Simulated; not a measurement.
# BN (Qingsongite): convergence and level of theory in optics

How far do the settings move the optical read-outs of BN (Qingsongite)?

Method: DFT, PBE, plane-wave PAW, default files, scalar-relativistic, independent-particle optical response without local fields.

In doubt: masses and optical values from hybrid runs of this build are listed as unsure, which bears on optical spectra.

## (1) Starting point

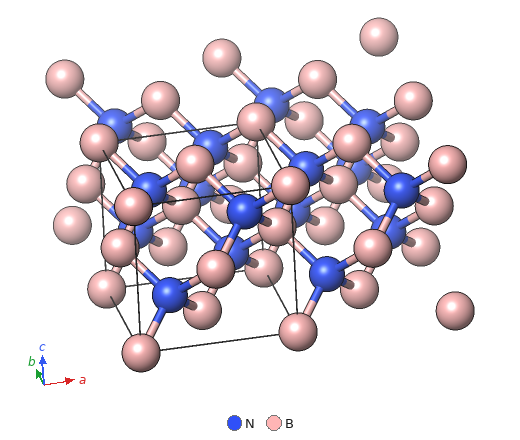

The starting structure, seen from a free direction (nitrogen blue, boron pink). 2×2×1 cells are drawn. This picture shows the conventional cell, with its axes. Bonds to atoms that aren't drawn are left out. Some periodic images of atoms are drawn too.

## (2) Spectrum

With the density converged, the vertical transitions are summed over the zone.

The input, input.yaml:

```yaml
crystal:
  lattice:
    - [0.0, 1.8075, 1.8075]
    - [1.8075, 0.0, 1.8075]
    - [1.8075, 1.8075, 0.0]
  atoms:
    - { symbol: "N", position: [0.75, 0.75, 0.75] }
    - { symbol: B, position: [0.0, 0.0, 0.0] }
kpoints:
  mp_grid: { grid: [11, 11, 11] }
scf:
  occupations: { method: fixed }
hamiltonian:
  xc: pbe
  pseudopotentials: { kind: paw }
output:
  optics:
    e_range: [0, 20]
    de: 0.05
    sigma: 0.1
    nscf_kmesh: { grid: [12, 12, 12] }
    bands: { spectra_wanted_up_to: 20 }
```

The run is started by

```bash
$ dft run input.yaml --threads 4 --pin off --max-ram 8192MiB --backend cpu --events-out ev --progress --plain --runs-dir out
```

Numbers of over 12 decimals in the logs are rounded to 6 here.

Log:

```text
[...]
Crystal: 2 atoms, lattice volume = 11.810 Å³
Basis set: ecut = 420 eV, 259 PW (Γ)
Bands: 8, of which v1, the nominal top of the filled ones, is band 4 counted from 1 (3 counted from 0)
[...]
Space group: F-43m (ITA 216), of the structure as read, at distance tolerance 2.3e-5 Å
k-points: 56 of 1331 (time reversal used)
[...]
preconditioner: auto → none  [insulator: Δε(μ)=4.578 eV  Ē_g=20.012 eV  n_scr=0 (ndim 8)  ℏωp=30.6 eV  f_vac=0.000  ε∞_Penn≈3.3]
[...]
SCF 1 converged in 7 iterations: F = -542.274911 eV  dr2 = 1.98e-12
[...]
SCF converged after 7 iterations
Free energy (F): -542.274911 eV
[...]
Fermi energy:    11.179540 eV
[...]
(head of the table of spectra)
# eps_inf(xx yy zz) = 4.706994 4.706994 4.706994
# eps_inf_bands = all
# eps_inf_summed_bands(xx yy zz) = 4.671237 4.671237 4.671237
# eps_inf_completed(xx yy zz) = 4.706994 4.706994 4.706994
# k_sum = mesh_cells
# eps2_relative_error = 0.0011
# eps_inf_relative_error = 0.0040
# f_sum_n_eff(xx yy zz) = 6.583288 6.583288 6.583288 of n_electrons = 8.000000
# f_sum_n_eff_momentum_only(xx yy zz) = 6.970745 6.970745 6.970745
# n_bands = 13
# n_bands_set_by = photon_energy
# valid_up_to_ev = 28.024070
# evaluated_top_ev = 59.100000
# all_electron_strengths = true
# band_completion = completed
# lanczos_steps = 5
# wanted_up_to_ev = 20.000000
# change_inside_cells = 0.0004 (estimated)
```

Elapsed: 1.9 s, on 4 threads of AMD EPYC 9R14 (Zen 4), shared host; peak memory 0.61 GiB.

This step gave:

```
electronic dielectric constant ε∞, mean over x, y and z (by symmetry where fewer were run) : 4.707
absorption onset, first axis (α over 10⁴ cm⁻¹, or the direct gap if that lies higher)      : 8.831 eV
main peak of Im epsilon, first axis                                                        : 12.01 eV
least direct gap on the mesh                                                               : 8.831 eV
bands summed                                                                               : 13
spectra valid up to                                                                        : 28.02 eV
program's estimate of the k-sum error in Im epsilon                                        : 0.11 %
electrons in the f-sum                                                                     : 6.583
```

The Im ε, any direction has structure finer than the step of the table below, so its rows give means over 2 eV, whole bins alone (the curve runs from 0 to 20 eV). Peaks (eV: height): 12.0: 18.2.

Table of Im ε, any direction by photon energy; means over each step:

```tsv
photon energy (eV)	Im ε, any direction
6	0
8	0.123
10	6.74
12	13.4
14	6.54
16	3.99
18	2.00
```

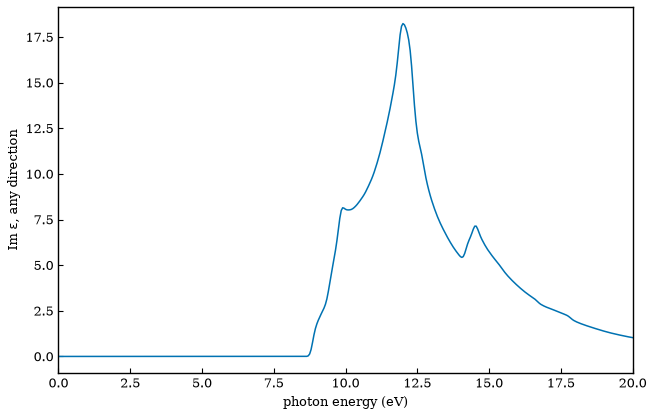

Im ε, any direction, plotted against photon energy.

## (3) Base functional on a coarse mesh, 11×11×11

To tell the functional's effect from that of the sum over k, the base functional is repeated as a sum at the points of a coarse mesh.

input.yaml, the sections that differ from step 2:

```yaml
kpoints:
  mp_grid: { grid: [8, 8, 8] }
scf:
  occupations: { method: fixed }
  n_extra_bands: 12
output:
  optics:
    e_range: [0, 12]
    de: 0.05
    sigma: 0.2
    nscf_kmesh: { grid: [11, 11, 11] }
    kdotp_interpolation: "off"
    bands: scf
# crystal, hamiltonian: as in step 2
```

Log:

```text
[...]
Crystal: 2 atoms, lattice volume = 11.810 Å³
Basis set: ecut = 420 eV, 259 PW (Γ)
Bands: 16, of which v1, the nominal top of the filled ones, is band 4 counted from 1 (3 counted from 0)
[...]
k-points: 29 of 512 (time reversal used)
[...]
SCF 1 converged in 7 iterations: F = -542.274617 eV  dr2 = 8.17e-12
[...]
SCF converged after 7 iterations
Free energy (F): -542.274617 eV
[...]
Fermi energy:    11.179788 eV
[...]
(head of the table of spectra)
# eps_inf(xx yy zz) = 4.688012 4.688012 4.688012
# eps_inf_bands = summed_by_request
# eps_inf_summed_bands(xx yy zz) = 4.688012 4.688012 4.688012
# k_sum = mesh_points (output.optics.kdotp_interpolation: off)
# eps_inf_relative_error = 0.0146
# f_sum_n_eff(xx yy zz) = 6.899239 6.899239 6.899239 of n_electrons = 8.000000
# f_sum_n_eff_momentum_only(xx yy zz) = 7.183461 7.183461 7.183461
# n_bands = 16
# valid_up_to_ev = 43.562656
# evaluated_top_ev = 68.450000
# all_electron_strengths = true
```

The job ended after 0.75 s (4 threads; peak memory 0.39 GiB; 2.1 s of CPU time).

Read-outs, printed or worked out from the files:

- electronic dielectric constant ε∞, mean over x, y and z (by symmetry where fewer were run): 4.688
- bands summed: 16
- spectra valid up to: 43.56 eV
- electrons in the f-sum: 6.899

The sum runs over mesh points 0.27 Å⁻¹ apart with no interpolation, so peaks are partly noise of the mesh and static values carry its error.

The runs together. The Im ε by photon energy; read off at these points:

```tsv
photon energy (eV)	base run	base functional on a coarse mesh, 11×11×11
8.0	0	0
10.0	8.06	6.30
12.0	18.2	16.1
14.0	5.47	-
14.6	6.99	-
16.0	3.86	-
18.0	1.93	-
20.0	1.03	-
```

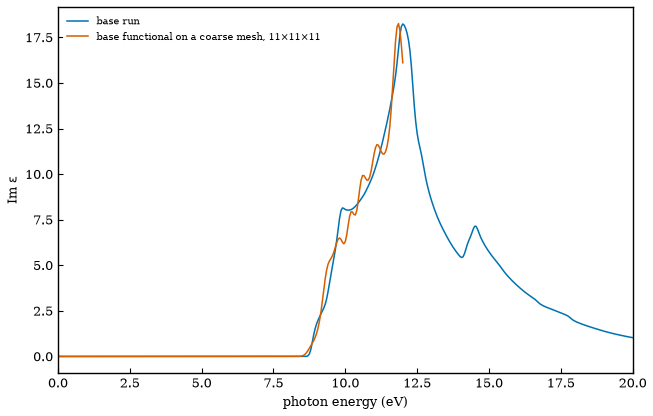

Im ε, plotted against photon energy.

ε∞ goes from 4.71 to 4.69 and the least direct gap stays at 8.83 eV, in 40 % of the base run's time. The lines are 0.2 eV wide here and 0.1 eV there, which moves peaks by itself. This run lacks the estimate for the higher bands; the summed bands alone gave 4.67 in the other.

## (4) Hybrid HSE06

With a share of exact exchange the empty bands move up; the electron-hole attraction is still left out at this level.

This step: DFT, HSE06, plane-wave PAW, default files, scalar-relativistic, independent-particle optical response without local fields.

input.yaml, as its differences from that of step 3:

```diff
@@ -14,3 +14,3 @@
 hamiltonian:
-  xc: pbe
+  xc: hse06
   pseudopotentials: { kind: paw }
@@ -22,3 +22,2 @@
     nscf_kmesh: { grid: [11, 11, 11] }
-    kdotp_interpolation: "off"
     bands: scf
```

Log:

```text
[...]
Crystal: 2 atoms, lattice volume = 11.810 Å³
Basis set: ecut = 420 eV, 259 PW (Γ)
Bands: 16, of which v1, the nominal top of the filled ones, is band 4 counted from 1 (3 counted from 0)
[...]
k-points: 29 of 512 (time reversal used)
[...]
SCF 3 converged in 6 iterations: F = -542.451396 eV  dr2 = 4.65e-13
[...]
SCF 4 converged in 2 iterations: F = -542.451396 eV  dr2 = 4.36e-12
[...]
Free energy (F): -542.451396 eV
[...]
Fermi energy:    10.316236 eV
[...]
(head of the table of spectra)
# eps_inf(xx yy zz) = 4.106075 4.106075 4.106075
# eps_inf_bands = summed_by_request
# eps_inf_summed_bands(xx yy zz) = 4.106075 4.106075 4.106075
# k_sum = mesh_points (a hybrid's exchange is known at the k-points alone)
# f_sum_n_eff(xx yy zz) = 7.680134 7.680134 7.680134 of n_electrons = 8.000000
# f_sum_n_eff_momentum_only(xx yy zz) = 6.433270 6.433270 6.433270
# n_bands = 16
# valid_up_to_ev = 28.436001
# evaluated_top_ev = 73.000000
# all_electron_strengths = true
```

The job ended after 3.1 min (4 threads; peak memory 0.82 GiB; 12 min of CPU time).

This step gave:

| Quantity | Value |
| --- | --- |
| electronic dielectric constant ε∞, mean over x, y and z (by symmetry where fewer were run) | 4.106 |
| least direct gap on the mesh | 10.57 eV |
| spectra valid up to | 28.44 eV |
| electrons in the f-sum | 7.680 |

The sum runs over mesh points 0.27 Å⁻¹ apart with no interpolation, so peaks are partly noise of the mesh and static values carry its error.

The runs together. The Im ε by photon energy; read off at these points:

```tsv
photon energy (eV)	yardstick	hybrid HSE06
8.00	0	0
8.50	0.0294	0
9.00	1.26	0
9.50	5.37	0
10.00	6.30	1.3e-4
10.50	9.16	0.456
11.00	11.1	3.14
11.50	11.9	5.90
11.85	18.3	5.73
12.00	16.1	6.70
```

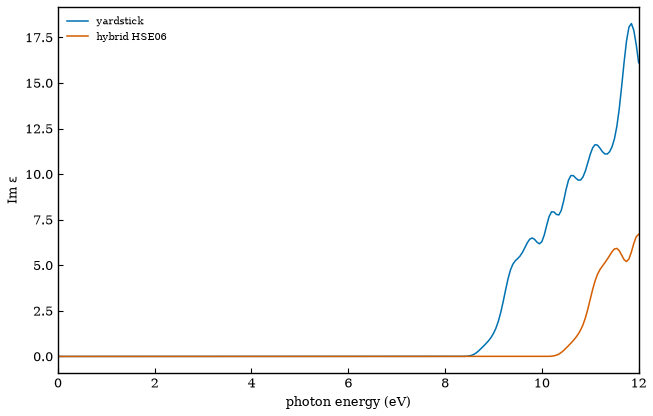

Im ε against photon energy.

Against “base functional on a coarse mesh, 11×11×11”: ε∞ goes from 4.69 to 4.11 and the least direct gap goes from 8.83 to 10.6 eV, at 248 times that run's time.

## (5) Functional LDA

The cell stays as it is, so only the potential changes with the functional.

This step: DFT, LDA, plane-wave PAW, default files, scalar-relativistic, independent-particle optical response without local fields.

The input, input.yaml:

```yaml
crystal:
  lattice:
    - [0.0, 1.8075, 1.8075]
    - [1.8075, 0.0, 1.8075]
    - [1.8075, 1.8075, 0.0]
  atoms:
    - { symbol: "N", position: [0.75, 0.75, 0.75] }
    - { symbol: B, position: [0.0, 0.0, 0.0] }
kpoints:
  mp_grid: { grid: [11, 11, 11] }
scf:
  occupations: { method: fixed }
hamiltonian:
  xc: lda
  pseudopotentials: { kind: paw }
output:
  optics:
    e_range: [0, 20]
    de: 0.05
    sigma: 0.1
    nscf_kmesh: { grid: [12, 12, 12] }
    bands: { spectra_wanted_up_to: 20 }
```

Log:

```text
[...]
Crystal: 2 atoms, lattice volume = 11.810 Å³
Basis set: ecut = 420 eV, 259 PW (Γ)
Bands: 8, of which v1, the nominal top of the filled ones, is band 4 counted from 1 (3 counted from 0)
[...]
k-points: 56 of 1331 (time reversal used)
[...]
SCF 1 converged in 7 iterations: F = -526.456904 eV  dr2 = 7.09e-12
[...]
SCF converged after 7 iterations
Free energy (F): -526.456904 eV
[...]
Fermi energy:    10.922496 eV
[...]
(head of the table of spectra)
# eps_inf(xx yy zz) = 4.752247 4.752247 4.752247
# eps_inf_bands = all
# eps_inf_summed_bands(xx yy zz) = 4.716059 4.716059 4.716059
# eps_inf_completed(xx yy zz) = 4.752247 4.752247 4.752247
# k_sum = mesh_cells
# eps2_relative_error = 0.0011
# eps_inf_relative_error = 0.0040
# f_sum_n_eff(xx yy zz) = 6.573026 6.573026 6.573026 of n_electrons = 8.000000
# f_sum_n_eff_momentum_only(xx yy zz) = 6.968647 6.968647 6.968647
# n_bands = 13
# n_bands_set_by = photon_energy
# valid_up_to_ev = 27.779114
# evaluated_top_ev = 58.800000
# all_electron_strengths = true
# band_completion = completed
# lanczos_steps = 5
# wanted_up_to_ev = 20.000000
# change_inside_cells = 0.0004 (estimated)
```

Run time: 1.8 s. Hardware: 4 threads; peak memory 0.61 GiB.

Numbers from this step:

| Item | Value |
| --- | --- |
| electronic dielectric constant ε∞, mean over x, y and z (by symmetry where fewer were run) | 4.752 |
| absorption onset, first axis (α over 10⁴ cm⁻¹, or the direct gap if that lies higher) | 8.697 eV |
| main peak of Im epsilon, first axis | 11.88 eV |
| least direct gap on the mesh | 8.697 eV |
| bands summed | 13 |
| spectra valid up to | 27.78 eV |
| electrons in the f-sum | 6.573 |

The Im ε has structure finer than the step of the table below, so its rows give means over 2 eV, whole bins alone (the curve runs from 0 to 20 eV). Peaks (eV: height): base run 12.0: 18.2; functional LDA 11.9: 18.0.

The runs together. Im ε against photon energy; means over each step:

```tsv
photon energy (eV)	base run	functional LDA
6	0	0
8	0.123	0.252
10	6.74	7.13
12	13.4	13.3
14	6.54	6.43
16	3.99	3.89
18	2.00	1.96
```

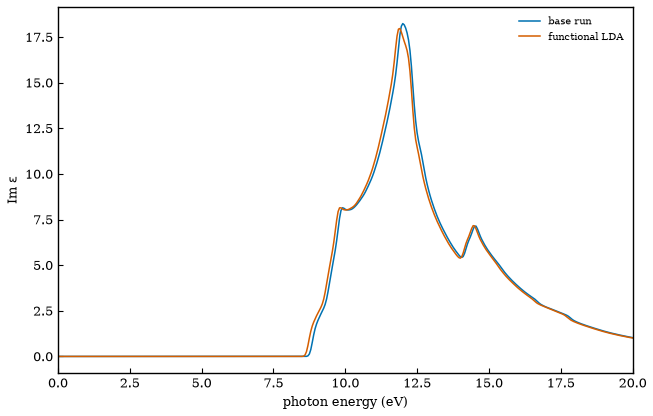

Im ε, plotted against photon energy.

ε∞ goes from 4.71 to 4.75, the least direct gap goes from 8.83 to 8.70 eV, the onset goes from 8.83 to 8.70 eV and the main peak goes from 12.0 to 11.9 eV, at about the same cost.

## (6) Functional r2SCAN

The geometry of step 2 again, with the functional and the cutoff changed.

One rung up from the GGA: a meta-GGA.

This step: DFT, r2SCAN, plane-wave PAW, default files, scalar-relativistic, independent-particle optical response without local fields.

input.yaml, as its differences from that of step 5:

```diff
@@ -13,3 +13,3 @@
 hamiltonian:
-  xc: lda
+  xc: r2scan
   pseudopotentials: { kind: paw }
```

Total energies of two functionals don't compare. The cutoff isn't typed and follows the default for these files.

Log:

```text
[...]
Crystal: 2 atoms, lattice volume = 11.810 Å³
Basis set: ecut = 500 eV, 307 PW (Γ), exchange–correlation on 80×80×80 points (64 copies of the dense FFT grid, shifted against one another)
Bands: 8, of which v1, the nominal top of the filled ones, is band 4 counted from 1 (3 counted from 0)
[...]
k-points: 56 of 1331 (time reversal used)
[...]
SCF 1 converged in 7 iterations: F = -544.006344 eV  dr2 = 8.22e-12
[...]
SCF converged after 7 iterations
Free energy (F): -544.006344 eV
[...]
Fermi energy:    11.009022 eV
[...]
(head of the table of spectra)
# eps_inf(xx yy zz) = 4.422122 4.422122 4.422122
# eps_inf_bands = all
# eps_inf_summed_bands(xx yy zz) = 4.388180 4.388180 4.388180
# eps_inf_completed(xx yy zz) = 4.422122 4.422122 4.422122
# k_sum = mesh_cells
# eps2_relative_error = 0.0011
# eps_inf_relative_error = 0.0041
# f_sum_n_eff(xx yy zz) = 6.903013 6.903013 6.903013 of n_electrons = 8.000000
# f_sum_n_eff_momentum_only(xx yy zz) = 6.668293 6.668293 6.668293
# n_bands = 13
# n_bands_set_by = photon_energy
# valid_up_to_ev = 29.485564
# evaluated_top_ev = 61.850000
# all_electron_strengths = true
# band_completion = completed
# lanczos_steps = 5
# wanted_up_to_ev = 20.000000
# change_inside_cells = 0.0002 (estimated)
```

Run time: 2.3 s. Hardware: 4 threads; peak memory 0.64 GiB; 7.8 s of CPU time.

Numbers from this step:

```
electronic dielectric constant ε∞, mean over x, y and z (by symmetry where fewer were run) : 4.422
absorption onset, first axis (α over 10⁴ cm⁻¹, or the direct gap if that lies higher)      : 9.565 eV
main peak of Im epsilon, first axis                                                        : 12.81 eV
least direct gap on the mesh                                                               : 9.565 eV
spectra valid up to                                                                        : 29.49 eV
electrons in the f-sum                                                                     : 6.903
```

The Im ε has structure finer than the step of the table below, so its rows give means over 2 eV, whole bins alone (the curve runs from 0 to 20 eV). Peaks (eV: height): base run 12.0: 18.2; functional r2SCAN 12.8: 17.6.

The runs together. Im ε against photon energy; means over each step:

```tsv
photon energy (eV)	base run	functional r2SCAN
6	0	0
8	0.123	0
10	6.74	3.36
12	13.4	11.6
14	6.54	8.45
16	3.99	5.29
18	2.00	2.68
```

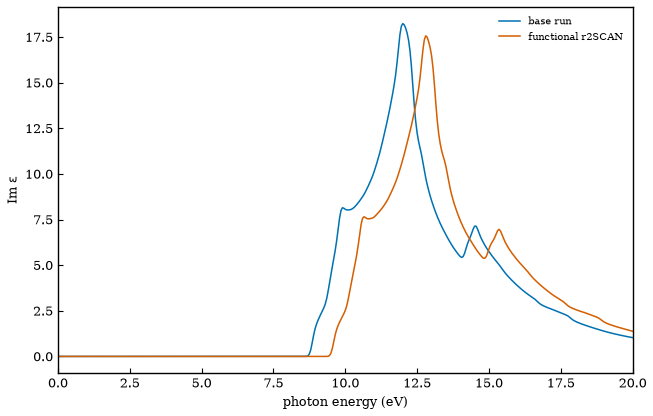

Im ε, plotted against photon energy.

ε∞ goes from 4.71 to 4.42, the least direct gap goes from 8.83 to 9.56 eV, the onset goes from 8.83 to 9.56 eV and the main peak goes from 12.0 to 12.8 eV, at about the same cost.

## (7) Static response with local fields, r2SCAN

Perturbation theory gives the static response with local fields and the functional's kernel, and it needs no empty bands.

This step: DFT, r2SCAN, plane-wave PAW, default files, scalar-relativistic, static field response by perturbation theory with local fields.

input.yaml, the sections that differ from step 6:

```yaml
dielectric: {}
# crystal, kpoints, scf, hamiltonian: as in step 6
# output: removed
```

Log:

```text
[...]
Crystal: 2 atoms, lattice volume = 11.810 Å³
Basis set: ecut = 500 eV, 307 PW (Γ), exchange–correlation on 80×80×80 points (64 copies of the dense FFT grid, shifted against one another)
Bands: 8, of which v1, the nominal top of the filled ones, is band 4 counted from 1 (3 counted from 0)
[...]
k-points: 216 of 1331 (irreducible under 4 space group operations, time reversal used)
[...]
SCF 1 converged in 7 iterations: F = -544.006344 eV  dr2 = 7.45e-12
[...]
DFPT response loops at Γ: preconditioner auto → none (the input reference at scf.mixing.eps_inf says where Resta's filter doesn't serve); β = 0.50; Broyden in place of MSR1
SCF converged after 7 iterations
Free energy (F): -544.006344 eV
[...]
Fermi energy:    11.009022 eV
[...]
ε∞ (high-frequency dielectric tensor):
[...]
```

Elapsed: 2.2 s, on 4 threads; peak memory 0.56 GiB.

Read-outs, printed or worked out from the files:

| Property | Result |
| --- | --- |
| electronic dielectric constant ε∞, mean over x, y and z (by symmetry where fewer were run) | 4.458 |

ε∞ with local fields:

```
4.46 0.00 0.00
0.00 4.46 0.00
0.00 0.00 4.46
```

Diagonal elements. Born, by row:

```tsv
atom	Z*xx (e)	Z*yy (e)	Z*zz (e)
N1	-1.985	-1.985	-1.985
B2	1.985	1.985	1.985
```

The ε∞ with local fields is isotropic, 4.46.

## (8) Runs side by side

Missteps, static runs and runs along another axis are left out of this table.

Times are for 4 threads of AMD EPYC 9R14 (Zen 4), shared host. The runs compared:

```tsv
no.	run	electronic dielectric constant ε∞, mean over x, y and z (by symmetry where fewer were run)	least direct gap on the mesh (eV)	time	memory (GiB)
1	spectrum	4.707	8.831	1.9 s	0.61
2	base functional on a coarse mesh, 11×11×11 (k not converged)	4.688	8.831	0.75 s	0.39
3	hybrid HSE06 (k not converged)	4.106	10.57	3.1 min	0.82
4	functional LDA	4.752	8.697	1.8 s	0.61
5	functional r2SCAN	4.422	9.565	2.3 s	0.64
```

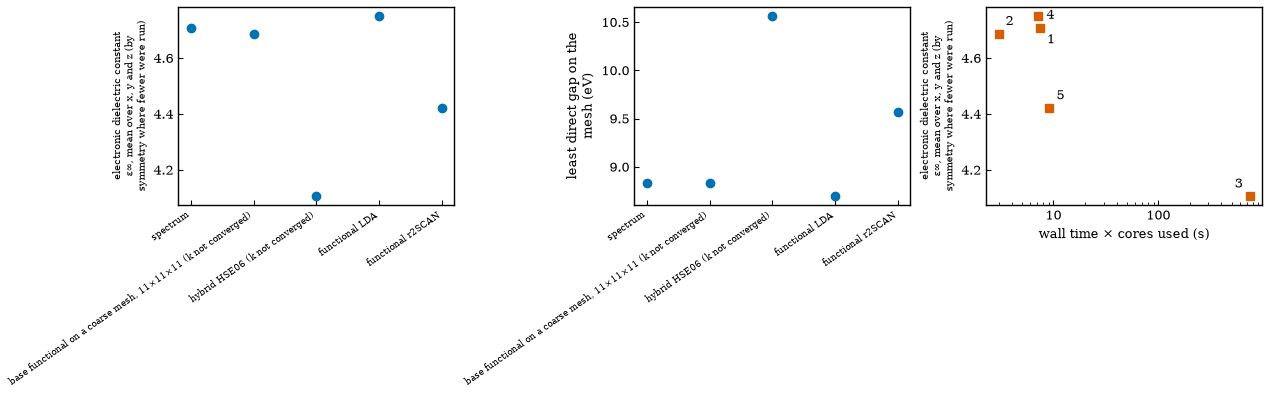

The series as plots; the last panel sets the first result against cost, with the runs numbered as in the table.

## (9) What came out

```
electronic dielectric constant ε∞, mean over x, y and z (by symmetry where fewer were run) (independent particles)                     : 4.71
absorption onset, first axis (α over 10⁴ cm⁻¹, or the direct gap if that lies higher)                                                  : 8.83 eV
main peak of Im epsilon, first axis                                                                                                    : 12.0 eV
electronic dielectric constant ε∞, mean over x, y and z (by symmetry where fewer were run) (static response with local fields, r2SCAN) : 4.46
```

ε∞ moves most in “hybrid HSE06, against base functional on a coarse mesh, 11×11×11” (-12 %) and “functional r2SCAN” (-6 %). It changes by under 1 % in “functional LDA”. Lines 0.1 eV wide carry a tail of absorption under the direct gap, past the threshold already at 8.72 eV. Across the runs of step 8 the electronic dielectric constant ε∞, mean over x, y and z (by symmetry where fewer were run) runs from 4.11 (hybrid HSE06 (k not converged)) to 4.75 (functional LDA), while the wall time spans a factor of 248. In the base spectrum excitons and phonon-assisted transitions are missing, and so are local fields; PBE gaps are as a rule too small, which pulls the onset down and ε∞ up. In the base run ε includes the program's bounded estimate of what the bands above those summed add.

[Logs are printed without paths, hosts, clocks, repeated set-up lines and the standing remarks that a program may print on its own settings, such as how far it seeks lower states.]

[Hosts, paths, dates, database ids (printed as entryN), source tags and the programs' standing remarks are cut or masked in the printed files.]
